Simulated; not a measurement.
The system is GdGe, space group Cmcm.

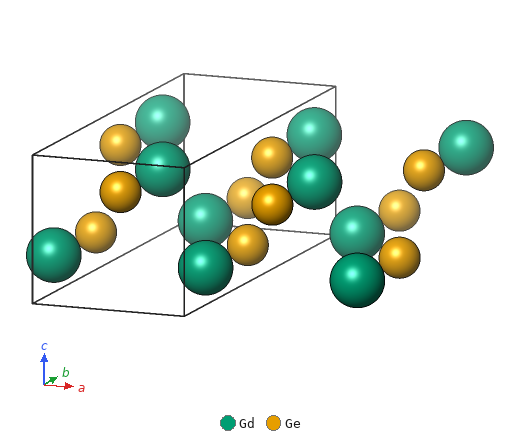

The structure (gadolinium teal, germanium orange). 2×1×1 conventional cells are drawn. Some periodic images of atoms are drawn too.

```xyz
4
Lattice="2.1467 -5.4359 0.0000 2.1467 5.4359 0.0000 0.0000 0.0000 4.0018" Properties=species:S:1:pos:R:3 pbc="T T T"
Gd    2.1467    3.9043    1.0005
Gd    2.1467   -3.9043    3.0014
Ge    2.1467    0.8746    1.0005
Ge    2.1467   -0.8746    3.0014
```

Level of theory: LDA with U = 6 eV on Gd f; plane-wave spin-polarised DFT, collinear, default PAW files, self-consistent single point. Settings: cutoff 420 eV, 8×8×8 k-mesh, Fermi-Dirac occupations, smearing width 0.05 eV, search for lower states off, initial order ferro ++, supercell matrix ([1, 0, 0], [0, 1, 0], [0, 0, 1]), start orbitals atoms, starting moments 7 7 0 0 μB. The run is spin-polarised. Functional: LDA with U = 6 eV on Gd f. The cell is a computed entry of a database, at its computed volume; whether it is the phase that this substance takes at low temperature was not checked, so the results belong to this structure alone. The program's own search for lower states was off in the run that this rests on. The 4f shell is half filled, so it carries no orbital moment to first order.

**Question.** What does the calculation give for the site moment?

By Hund's rule a half-filled 4f shell holds seven parallel spins, so Gd carries about 7 μB. The site moments add up to 14.22 μB, near the cell's 14.69 μB; the rest lies between the atoms. Symmetry leaves 2 kinds of site among the 4 atoms, and equivalent atoms carry values of equal size. Of the site moment by atom, the largest in size is 7.14 μB, on Gd1.

Site moment by atom:

```
atom  site moment (μB)
 Gd1              7.14
 Gd2              7.14
 Ge3             -0.03
 Ge4             -0.03
```

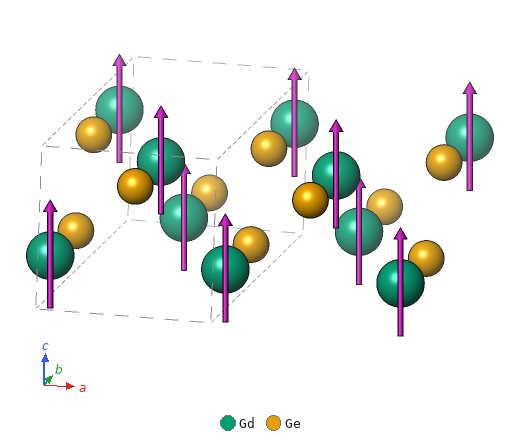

Site moment as arrows, the longest 7.14 μB. Up and down stand for the sign. Arrows give size and sign along the axis of quantisation, drawn up and down the page. 2×1×1 conventional cells are drawn.

Measured cost: 50 s on 2 threads of Arm Neoverse V2, shared host (SCF, LDA+U, spin-polarised, GdGe, 4 atoms, k-mesh 8×8×8, cutoff 420 eV).

[Logs and program files are shortened in this print: banners, set-up blocks, solver, clock and traceback lines can be left out without a mark of their own.]

[Logs are printed without paths, hosts, clocks, repeated set-up lines and the standing remarks that a program may print on its own settings, such as how far it seeks lower states.]

[Hosts, paths, dates, database ids (printed as entryN), source tags and the programs' standing remarks are cut or masked in the printed files.]

[Where a cell is said to come from a database of computed structures, the database is the Materials Project.]
